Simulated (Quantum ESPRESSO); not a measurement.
# Band structure of WC

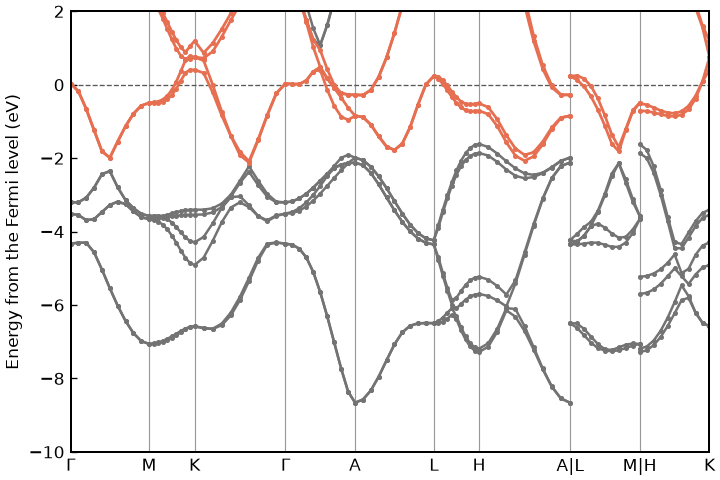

Qusongite (WC), hexagonal, space group P6̄m2 (No. 187); a = 2.907 Å and c = 2.837 Å. These bands were calculated in Quantum ESPRESSO with the PBE functional and spin–orbit coupling (a plane-wave cutoff of 1116 eV and 18 × 18 × 14 k-points). Dots are the computed points. Zero is the Fermi level.

Four bands cross the Fermi level on these lines, so there is no gap. The lowest of them runs from −2.12 eV between Γ and K (about 40 % of the way from Γ) to 0.41 eV between K and M (about 10 % of the way from K). Another, higher up, runs from −2.08 eV between Γ and K (about 40 % of the way from Γ) to 0.75 eV at K.

Measured cost of this study's runs, whether or not they are used above (Quantum ESPRESSO's pw.x, PBE, spin-orbit, WC, 2 atoms, cutoff 1115.7 eV), all on 4 MPI ranks of Intel Xeon at 2.60GHz (Ice Lake), shared host:

| run | k-mesh | wall time |
| --- | --- | --- |
| SCF | 18×18×14 | 82 s |
| bands at fixed density | – | 20 s |

Each time is that of one step. Some steps read the files of earlier runs, which need not all be listed here.

[This study's Quantum ESPRESSO runs used version 7.5.]
